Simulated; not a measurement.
# CH₆Al₂O: inputs that go wrong

3 inputs were typed for CH₆Al₂O. Each is run as it stands; the log then has to tell whether the result can be used.

Method: the settings change from run to run; program: unnamed code, Gaussian basis.

## Step 1: The geometry

The structure was relaxed beforehand with PBE0-D4 in a triple-zeta def2 set.

10 atoms, charge 0, spin multiplicity 1.

Atoms are counted from 1 here; the program's logs count them from 0.

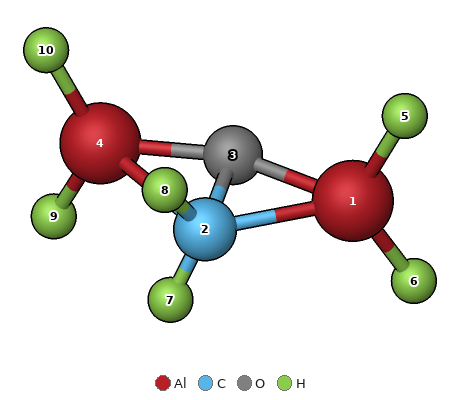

The geometry (aluminium red, carbon blue, oxygen grey, hydrogen green); atoms are numbered from 1 in the order of the file.

## Step 2: Input 1

Input file in.yaml:

```yaml
crystal:
  periodic: [false, false, false]
  atoms:
    - {symbol: Al, position_ang: [-1.013836, 1.500675, 0.197456]}
    - {symbol: C, position_ang: [0.677085, 0.480511, 0.053882]}
    - {symbol: O, position_ang: [-0.631296, -0.296425, -0.037718]}
    - {symbol: Al, position_ang: [0.358867, -1.730063, -0.218264]}
    - {symbol: H, position_ang: [-1.528515, 1.831252, 1.656540]}
    - {symbol: H, position_ang: [-1.548715, 2.190650, -1.121934]}
    - {symbol: H, position_ang: [1.222525, 0.458783, -0.892218]}
    - {symbol: H, position_ang: [1.233466, 0.222395, 0.958002]}
    - {symbol: H, position_ang: [0.652728, -2.180891, -1.697872]}
    - {symbol: H, position_ang: [0.660793, -2.527986, 1.105023]}
basis:
  gaussian: {orbitals: cc-pVTZ-PP}
total_charge: -1
magnetization: {spin_polarized: true, initial_magnetization: 1}
hamiltonian: {xc: {name: SVWN5}, pseudopotentials: {relativity: scalar}}
accuracy: high
output: {forces: true}
```

On the command line:

```sh
$ dft run in.yaml --threads 2 --pin off --events-out ev --progress --plain --max-ram 4352MiB
```

What it wrote:

```text
Functional definition: SVWN5
  name "SVWN5"
  cite "Dirac, Proc. Camb. Phil. Soc. 26, 376 (1930) doi:10.1017/S0305004100016108"
  cite "Slater, Phys. Rev. 81, 385 (1951) doi:10.1103/PhysRev.81.385"
  cite "Vosko, Wilk & Nusair, Can. J. Phys. 58, 1200 (1980) doi:10.1139/p80-159"
  exchange = slater_x
  correlation = vwn5_c
Error: <dir> the basis set cc-pVTZ-PP has no functions for Al
```

Wall time 0.05 s (2 threads of AMD EPYC 7B13, shared host).

Diagnosis: The program refused the input. The basis set is misnamed or doesn't suit the job. It also asks for charge -1 and multiplicity 2, another species or state than the molecule above. Cure: name an orbital basis set that the library holds for every element here, and set charge and spin to those of the species named.

## Step 3: Input 2

Input file in.yaml:

```yaml
crystal:
  periodic: [false, false, false]
  atoms:
    - {symbol: Al, position_ang: [-1.013836, 1.500675, 0.197456]}
    - {symbol: C, position_ang: [0.677085, 0.480511, 0.053882]}
    - {symbol: O, position_ang: [-0.631296, -0.296425, -0.037718]}
    - {symbol: Al, position_ang: [0.358867, -1.730063, -0.218264]}
    - {symbol: H, position_ang: [-1.528515, 1.831252, 1.656540]}
    - {symbol: H, position_ang: [-1.548715, 2.190650, -1.121934]}
    - {symbol: H, position_ang: [1.222525, 0.458783, -0.892218]}
    - {symbol: H, position_ang: [1.233466, 0.222395, 0.958002]}
    - {symbol: H, position_ang: [0.652728, -2.180891, -1.697872]}
    - {symbol: H, position_ang: [0.660793, -2.527986, 1.105023]}
basis:
  gaussian: {orbitals: ANO-RCC-VTZP}
magnetization: {spin_polarized: true, initial_magnetization: 2}
hamiltonian: {xc: {name: HF}}
correlation: {method: mp2, frozen_orbitals: {Al: 9}}
```

Same command.

What it wrote:

```text
Functional definition: HF
  name "HF"
  cite "Fock, Z. Phys. 61, 126 (1930) doi:10.1007/BF01340294"
  parent pbe
  exchange = exact_x
  correlation = 0
Error: "frozen_orbitals" has no count for C
```

Run time: 0.1 s. Hardware: 2 threads of AMD EPYC 7B13, shared host.

**Diagnosis.** The program refused the input. Frozen orbitals are typed for one element alone, and the program wants a count for each. It also asks for charge 0 and multiplicity 3, another species or state than the molecule above. To mend it, leave frozen_orbitals out, or give every element a count that its core really has, and set charge and spin to those of the species named.

## Step 4: Input 3

Input file in.yaml:

```yaml
crystal:
  periodic: [false, false, false]
  atoms:
    - {symbol: Al, position_ang: [-0.935290, 1.533307, 0.291885]}
    - {symbol: C, position_ang: [0.781792, 0.401879, -0.046203]}
    - {symbol: O, position_ang: [-0.678880, -0.376053, -0.032553]}
    - {symbol: Al, position_ang: [0.541436, -1.687815, -0.205172]}
    - {symbol: H, position_ang: [-1.632378, 1.851521, 1.592203]}
    - {symbol: H, position_ang: [-1.503009, 2.204392, -1.114384]}
    - {symbol: H, position_ang: [1.117314, 0.573589, -0.908016]}
    - {symbol: H, position_ang: [1.275475, 0.193092, 0.874764]}
    - {symbol: H, position_ang: [0.614830, -2.208129, -1.582558]}
    - {symbol: H, position_ang: [0.672650, -2.620003, 1.050154]}
basis:
  gaussian: {orbitals: x2c-TZVPPall}
total_charge: -1
magnetization: {spin_polarized: true, initial_magnetization: 1}
hamiltonian: {xc: {name: B3LYP-D3}, dispersion: d3bj}
output: {forces: true}
```

Same command.

What it wrote:

```text
Error: YAML parse error: error: line 18 column 19: hamiltonian.xc: no functional is named "B3LYP-D3"; the names, which are not case-sensitive, are SVWN5, SPW92, PBE, PBE0, PBEsol, revPBE, revPBE0, RPBE, rPW86-PBE, HSE06, wPBEh, LC-wPBE, HISS, HF, BLYP, B3LYP, B3LYP5, BHLYP, CAM-B3LYP, r2SCAN, r2SCANh, r2SCAN0, r2SCAN50, B97, wB97, wB97X, wB97X-V, B97M-V, wB97M-V, B2PLYP, B2GP-PLYP, PBE0-DH, PBE-QIDH
  --> <input>:18:19
   |
16 | total_charge: -1
17 | magnetization: {spin_polarized: true, initial_magnetization: 1}
18 | hamiltonian: {xc: {name: B3LYP-D3}, dispersion: d3bj}
   |                   ^ hamiltonian.xc: no functional is named "B3LYP-D3"; the names, which are not case-sensitive, are SVWN5, SPW92, PBE, PBE0, PBEsol, revPBE, revPBE0, RPBE, rPW86-PBE, HSE06, wPBEh, LC-wPBE, HISS, HF, BLYP, B3LYP, B3LYP5, BHLYP, CAM-B3LYP, r2SCAN, r2SCANh, r2SCAN0, r2SCAN50, B97, wB97, wB97X, wB97X-V, B97M-V, wB97M-V, B2PLYP, B2GP-PLYP, PBE0-DH, PBE-QIDH
19 | output: {forces: true}
   |
```

Run time: 0.05 s. Hardware: 2 threads of AMD EPYC 7B13, shared host.

Diagnosis: Refused before any calculation. The method's name isn't one that the program takes here. It also asks for charge -1 and multiplicity 2, another species or state than the molecule above. Its coordinates are also moved off the relaxed structure. Fix: name a functional that the program knows, and set charge and spin to those of the species named.

## Step 5: Summary

| input | level | ended | cause | time |
| --- | --- | --- | --- | --- |
| 1 | SVWN5/cc-pVTZ-PP | refused | the basis set is misnamed or doesn't suit the job | 0.05 s |
| 2 | MP2/ANO-RCC-VTZP | refused | frozen orbitals are typed for one element alone, and the program wants a count for each | 0.1 s |
| 3 | B3LYP-D3/x2c-TZVPPall | refused | the method's name isn't one that the program takes here | 0.05 s |

In words: 3 refused. A refusal costs next to no computing time.
